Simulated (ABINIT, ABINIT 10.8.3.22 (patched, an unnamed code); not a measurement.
**BeS (F-43m): changed settings of a GW run in ABINIT**

Aim: change inputs of a GW run on BeS (F-43m) and see what moves.

Program: ABINIT 10.8.3.22 (patched build). Level of theory: PBE and many-body steps on it, plane waves. Results are calculated unless marked as measured.

The database entry behind the starting cell differs from later determinations by our own check (0.1 to 0.3 % short, probably kX units), so it need not match the best structure at ambient conditions.

### Step 1. The structure

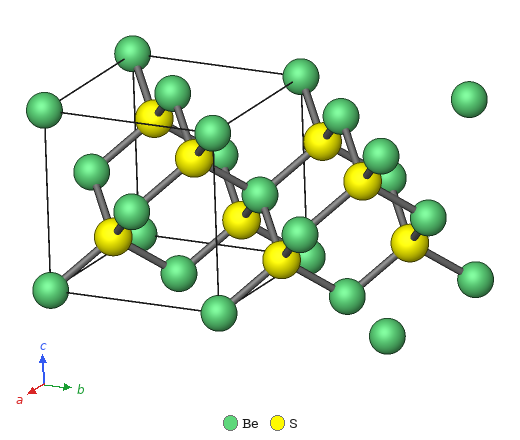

The starting structure, seen slightly off an axis (beryllium green, sulfur yellow). 1×2×1 cells are drawn. This picture shows the conventional cell, with its axes. Bonds to atoms that aren't drawn are left out. Some periodic images of atoms are drawn too.

The cell and positions come from the Crystallography Open Database and are kept as given unless a step says otherwise.

### Step 2. Screening, 4×4×4 mesh, 39 bands, screening to 141.5 eV

This step: ABINIT 10.8.3.22 (patched build); RPA screening on PBE, plane waves, norm-conserving pseudopotentials.

The RPA dielectric matrix is built and inverted for each q.

Input file run.abi:

```
acell 3*1.0 Angstrom
rprim 
  0.000000000000 2.425000000000 2.425000000000
  2.425000000000 -0.000000000000 2.425000000000
  2.425000000000 2.425000000000 -0.000000000000
ntypat 2
znucl 4 16
natom 2
typat 1 2
xred 
  0.000000000000 0.000000000000 0.000000000000
  0.250000000000 0.250000000000 0.250000000000
pp_dirpath "pseudos"
pseudos "Be.upf, S.upf"
ecut 38
ngkpt 4 4 4
nshiftk 1
shiftk 0 0 0
kptopt 1
chksymbreak 0
istwfk *1
occopt 1
irdwfk 1
optdriver 3
nband 39
ecuteps 5.2
inclvkb 2
awtr 1
symchi 1
indata_prefix "in"
outdata_prefix "out"
tmpdata_prefix "tmp"
```

Launch:

```console
$ abinit run.abi > log
```

Log:

```text
.Version 10.8.3.22 of ABINIT. v10.8.2 released Aug 2026.

 Symmetries : space group F-4 3 m (#216); Bravais cF (face-center cubic)
[... echo of the input left out ...]
== DATASET  1 ==================================================================
-   mpi_nproc: 1, omp_nthreads: -1 (-1 if OMP is not activated)

--- !DatasetInfo
iteration_state: {dtset: 1, }
dimensions: {natom: 2, nkpt: 8, mband: 39, nsppol: 1, nspinor: 1, nspden: 1, mpw: 2180, }
cutoff_energies: {ecut:  38.0, pawecutdg:  -1.0, }
electrons: {nelect:   1.00000000E+01, charge:   0.00000000E+00, occopt:   1.00000000E+00, tsmear:   1.00000000E-02, }

 SCREENING: Calculation of the susceptibility and dielectric matrices

 Based on a program developped by R.W. Godby, V. Olevano, G. Onida, and L. Reining.
 Incorporated in ABINIT by V. Olevano, G.-M. Rignanese, and M. Torrent.
.Using double precision arithmetic ; gwpc =  8

[... cell and pseudopotentials left out ...]
--------------------------------------------------------------------------------

 ==== K-mesh for the wavefunctions ====
 Number of points in the irreducible wedge :     8
[... list of points left out ...]
 Together with 24 symmetry operations and time-reversal symmetry
 yields    64 points in the full Brillouin Zone.

 ==== Q-mesh for the screening function ====
 Number of points in the irreducible wedge :     8
[... list of points left out ...]
 Together with 24 symmetry operations and time-reversal symmetry
 yields    64 points in the full Brillouin Zone.

 setmesh: FFT mesh size selected  =    25x   25x   25
          total number of points  =        15625

 vcoul_init : cutoff-mode = AUXILIARY_FUNCTION
 q-points for optical limit:   1
     1)      0.000010    0.000020    0.000030

- screening: taking advantage of time-reversal symmetry
- Maximum band index for partially occupied states nbvw = 5
- Remaining bands to be divided among processors   nbcw = 34
- Number of bands treated by each node ~34

 Number of electrons calculated from density =   10.0000; Expected =   10.0000
 average of density, n =  0.051956
 r_s =    1.6625
 omega_plasma =   21.9874 [eV]

 calculating chi0 at frequencies [eV] :
  1    0.000000E+00    0.000000E+00
  2    0.000000E+00    2.198744E+01

--------------------------------------------------------------------------------
  q-point number  1        q = ( 0.000000, 0.000000, 0.000000) [r.l.u.]
--------------------------------------------------------------------------------
[... chi0 elements left out ...]
 For q-point:  0.000010 0.000020 0.000030
  dielectric constant =   5.7309
  dielectric constant without local fields =   6.6341

  Average fulfillment of the sum rule on Im[epsilon] for q-point    1 :     62.58  [%]
[... wings left out ...]
  q-point number  2        q = ( 0.250000, 0.000000, 0.000000) [r.l.u.]
--------------------------------------------------------------------------------
[... chi0 elements left out ...]
  Average fulfillment of the sum rule on Im[epsilon] for q-point    2 :     75.74  [%]

 [... 6 further q-points ...]
```

It took 16 s on 1 MPI rank of Arm Neoverse N1, shared host; peak memory 0.15 GiB.

Numbers from this step:

- ε∞ with local fields, on this mesh, along the program's q direction: 5.731
- the same without local fields: 6.634
- plasma frequency: 21.99 eV
- plane waves in the screening matrix: 113

Local fields lower ε∞ by 14 %. On a Γ-centred mesh this coarse the value itself is usually too large, while a short band sum pulls it down.

### Step 3. Base

The self-energy is evaluated for the states that the input lists, and the levels follow from it, in one-shot runs by the linearised quasiparticle equation.

This step: G0W0 on PBE, plane waves, norm-conserving pseudopotentials.

run.abi, as its differences from that of step 2:

```diff
@@ -23,8 +23,17 @@
 irdwfk 1
-optdriver 3
+optdriver 4
 nband 39
+gwcalctyp 0
+ecutsigx 38
+symsigma 1
+nkptgw 2
+kptgw 
+  0.0000000000 0.0000000000 0.0000000000
+  0.5000000000 0.5000000000 0.0000000000
+bdgw 
+  3 8
+  4 7
 ecuteps 5.2
-inclvkb 2
-awtr 1
-symchi 1
+irdscr 1
+ppmodel 1
 indata_prefix "in"
```

Launch:

```console
$ abinit run.abi > log
```

Log:

```text
.Version 10.8.3.22 of ABINIT. v10.8.2 released Aug 2026.

 Symmetries : space group F-4 3 m (#216); Bravais cF (face-center cubic)
[... echo of the input left out ...]
== DATASET  1 ==================================================================
-   mpi_nproc: 1, omp_nthreads: -1 (-1 if OMP is not activated)

--- !DatasetInfo
iteration_state: {dtset: 1, }
dimensions: {natom: 2, nkpt: 8, mband: 39, nsppol: 1, nspinor: 1, nspden: 1, mpw: 2180, }
cutoff_energies: {ecut:  38.0, pawecutdg:  -1.0, }
electrons: {nelect:   1.00000000E+01, charge:   0.00000000E+00, occopt:   1.00000000E+00, tsmear:   1.00000000E-02, }

 SIGMA: Calculation of the GW corrections

 Based on a program developped by R.W. Godby, V. Olevano, G. Onida, and L. Reining.
 Incorporated in ABINIT by V. Olevano, G.-M. Rignanese, and M. Torrent.
.Using double precision arithmetic ; gwpc =  8

[... cell and pseudopotentials left out ...]
--------------------------------------------------------------------------------

 ==== K-mesh for the wavefunctions ====
 Number of points in the irreducible wedge :     8
[... list of points left out ...]
 Together with 24 symmetry operations and time-reversal symmetry
 yields    64 points in the full Brillouin Zone.

 ==== Q-mesh for screening function ====
 Number of points in the irreducible wedge :     8
[... list of points left out ...]
 Together with 24 symmetry operations and time-reversal symmetry
 yields    64 points in the full Brillouin Zone.

 vcoul_init : cutoff-mode = AUXILIARY_FUNCTION
 q-points for optical limit:   1
     1)      0.000010    0.000020    0.000030
 setmesh: FFT mesh size selected  =    36x   36x   36
          total number of points  =        46656

 Number of electrons calculated from density =   10.0000; Expected =   10.0000
 average of density, n =  0.051956
 r_s =    1.6625
 omega_plasma =   21.9874 [eV]

 === KS Band Gaps ===
  >>>> For spin  1
   Minimum direct gap =   5.6639 [eV], located at k-point      :   0.0000  0.0000  0.0000
   Fundamental gap    =   3.1135 [eV], Top of valence bands at :   0.0000  0.0000  0.0000
                                       Bottom of conduction at :   0.5000  0.5000  0.0000
 SIGMA fundamental parameters:
 PLASMON POLE MODEL  1
 number of plane-waves for SigmaX                 2109
 number of plane-waves for SigmaC and W            113
 number of plane-waves for wavefunctions          2109
 number of bands                                    39
 number of independent spin polarizations            1
 number of spinorial components                      1
 number of k-points in IBZ                           8
 number of q-points in IBZ                           8
 number of symmetry operations                      24
 number of k-points in BZ                           64
 number of q-points in BZ                           64
 number of frequencies for dSigma/dE                 9
 frequency step for dSigma/dE [eV]                0.25
 number of omega for Sigma on real axis              0
 max omega for Sigma on real axis  [eV]           0.00
 zcut for avoiding poles [eV]                     0.10

 EPSILON^-1 parameters (SCR file):
 dimension of the eps^-1 matrix on file            113
 dimension of the eps^-1 matrix used               113
 number of plane-waves for wavefunctions          2109
 number of bands                                    39
 number of q-points in IBZ                           8
 number of frequencies                               2
 number of real frequencies                          1
 number of imag frequencies                          1

 matrix elements of self-energy operator (all in [eV])

 Perturbative Calculation

--- !SelfEnergy_ee
iteration_state: {dtset: 1, }
kpoint     : [   0.000,    0.000,    0.000, ]
spin       : 1
KS_gap     :    5.664
QP_gap     :    7.469
Delta_QP_KS:    1.805
data: !SigmaeeData |
     Band     E0 <VxcDFT>   SigX SigC(E0)      Z dSigC/dE  Sig(E)    E-E0       E
        3   3.822 -13.734 -16.694   2.016   0.796  -0.257 -14.485  -0.751   3.071
        4   3.822 -13.734 -16.694   2.016   0.796  -0.257 -14.485  -0.751   3.071
        5   3.822 -13.734 -16.694   2.016   0.796  -0.257 -14.485  -0.751   3.071
        6   9.486 -11.063  -5.752  -4.016   0.813  -0.230 -10.010   1.054  10.539
        7   9.486 -11.063  -5.752  -4.016   0.813  -0.230 -10.010   1.054  10.539
        8   9.486 -11.063  -5.752  -4.016   0.813  -0.230 -10.010   1.054  10.539

--- !SelfEnergy_ee
iteration_state: {dtset: 1, }
kpoint     : [   0.500,    0.500,    0.000, ]
spin       : 1
KS_gap     :    5.752
QP_gap     :    7.239
Delta_QP_KS:    1.487
data: !SigmaeeData |
     Band     E0 <VxcDFT>   SigX SigC(E0)      Z dSigC/dE  Sig(E)    E-E0       E
        4   1.183 -12.598 -16.427   2.642   0.785  -0.273 -13.530  -0.932   0.251
        5   1.183 -12.598 -16.427   2.642   0.785  -0.273 -13.530  -0.932   0.251
        6   6.935  -9.342  -5.026  -3.643   0.826  -0.211  -8.787   0.555   7.491
        7   8.740 -10.497  -5.690  -3.797   0.819  -0.221  -9.669   0.828   9.568

== END DATASET(S) ==============================================================
================================================================================

 -outvars: echo values of variables after computation  --------
           etotal      0.0000000000E+00
            nband          39
             nkpt           8
          spgroup         216
 [... the other variables as echoed above ...]

 Calculation completed.
```

Elapsed: 7.8 s, on 1 MPI rank; peak memory 0.15 GiB.

This step gave:

- G0W0 gap on the points computed: 4.42 eV
- starting gap on the mesh: 3.114 eV
- k of the valence top: 0, 0, 0
- k of the conduction bottom: 0.5, 0.5, 0
- Z at the valence top: 0.796
- Z at the conduction bottom: 0.826
- least direct G0W0 gap on the computed points: 7.240 eV

The gap on the mesh goes from 3.11 eV to 4.42 eV, a correction of +1.31 eV.

### Step 4. Contour deformation on a plasmon-pole file

run.abi, as its differences from that of step 3:

```diff
@@ -25,3 +25,3 @@
 nband 39
-gwcalctyp 0
+gwcalctyp 2
 ecutsigx 38
@@ -37,3 +37,2 @@
 irdscr 1
-ppmodel 1
 indata_prefix "in"
```

Launch:

```console
$ abinit run.abi > log
```

Log:

```text
.Version 10.8.3.22 of ABINIT. v10.8.2 released Aug 2026.

 Symmetries : space group F-4 3 m (#216); Bravais cF (face-center cubic)
================================================================================
 Values of the parameters that define the memory need of the present run
     intxc =       0    ionmov =       0      iscf =       7    lmnmax =       6
     lnmax =       6     mgfft =      36  mpssoang =       3    mqgrid =    3001
     natom =       2  nloc_mem =       1    nspden =       1   nspinor =       1
    nsppol =       1      nsym =      24    n1xccc =    2501    ntypat =       2
    occopt =       1   xclevel =       2
-    mband =          39        mffmem =           1         mkmem =           8
       mpw =        2180          nfft =       46656          nkpt =           8
================================================================================
  Rough estimation (10% accuracy) of disk space for files :
================================================================================

--------------------------------------------------------------------------------
------------- Echo of variables that govern the present computation ------------
--------------------------------------------------------------------------------
 -outvars: echo values of preprocessed input variables --------
            acell      1.8897261259E+00  1.8897261259E+00  1.8897261259E+00 Bohr

             bdgw           3       8       4       7
      chksymbreak           0
             ecut      3.80000000E+01 Hartree
          ecuteps      5.20000000E+00 Hartree
         ecutsigx      3.80000000E+01 Hartree
          ecutwfn      3.80000000E+01 Hartree
-          fftalg         112
        gwcalctyp           2
           irdscr           1
[...]
1)      0.000010    0.000020    0.000030
 setmesh: FFT mesh size selected  =    36x   36x   36
          total number of points  =        46656

 Number of electrons calculated from density =   10.0000; Expected =   10.0000
 average of density, n =  0.051956
 r_s =    1.6625
 omega_plasma =   21.9874 [eV]

 === KS Band Gaps ===
  >>>> For spin  1
   Minimum direct gap =   5.6639 [eV], located at k-point      :   0.0000  0.0000  0.0000
   Fundamental gap    =   3.1135 [eV], Top of valence bands at :   0.0000  0.0000  0.0000
                                       Bottom of conduction at :   0.5000  0.5000  0.0000
 SIGMA fundamental parameters:
 CONTOUR DEFORMATION
 number of plane-waves for SigmaX                 2109
 number of plane-waves for SigmaC and W            113
 number of plane-waves for wavefunctions          2109
 number of bands                                    39
 number of independent spin polarizations            1
 number of spinorial components                      1
 number of k-points in IBZ                           8
 number of q-points in IBZ                           8
 number of symmetry operations                      24
 number of k-points in BZ                           64
 number of q-points in BZ                           64
 number of frequencies for dSigma/dE                 9
 frequency step for dSigma/dE [eV]                0.25
 number of omega for Sigma on real axis              0
 max omega for Sigma on real axis  [eV]           0.00
 zcut for avoiding poles [eV]                     0.10

 EPSILON^-1 parameters (SCR file):
 dimension of the eps^-1 matrix on file            113
 dimension of the eps^-1 matrix used               113
 number of plane-waves for wavefunctions          2109
 number of bands                                    39
 number of q-points in IBZ                           8
 number of frequencies                               2
 number of real frequencies                          1
 number of imag frequencies                          1

 matrix elements of self-energy operator (all in [eV])

 Perturbative Calculation

--- !ERROR
message: |
    Fatal error

--- from the log ---
Fatal error
```

It took 2.9 s on 1 MPI rank; peak memory 0.12 GiB.

The run stopped with an error after 2.9 s.

The fault put into this input: contour deformation on a plasmon-pole file.

### Step 5. Side by side

Times are wall times on 1 MPI rank of Arm Neoverse N1, shared host, good to a factor of about two. A run's time includes the screening step that it read.

```
 run   mesh  bands  screening cutoff (eV)  DFT gap (eV)  gap on the mesh (eV)  direct (eV)  ε∞ used  time
base  4×4×4     39                  141.5         3.114                 4.420        7.240     5.73  24 s
```

### Step 6. Results

```
base         : 4.420 eV
known limits : not at the basis limit; coarse k mesh
```

Bands and cutoff are finite, so the gap is not at the basis limit. The miss can reach some tenths of an eV and take either sign; the mesh is an error of its own. In the G0W0 run levels were corrected at 2 k points alone, so a gap called «on the mesh» is the least over those, and an edge elsewhere would be missed. The 4×4×4 mesh is coarse for this cell, which bears on the long-range parts of exchange and screening.

[Paths, hosts, dates, memory and timing lines, banners, echoed tables and standing remarks are left out of the program output.]

[Logs are printed without paths, hosts, clocks, repeated set-up lines and the standing remarks that a program may print on its own settings, such as how far it seeks lower states.]

[Runs of the session that timed out or met a known fault of the program may be left out.]

[Hosts, paths, dates, database ids (printed as entryN), source tags and the programs' standing remarks are cut or masked in the printed files.]

[G0W0 gaps are taken among the corrected bands and points alone; a level outside them can change the order at an edge.]

[Where the unnamed code stands beside ABINIT at settings called matched, ABINIT's density can come from a denser mesh and the files from another edition; pairs whose starting gaps differed by over 0.03 eV were left out, so agreement reads better than it is.]
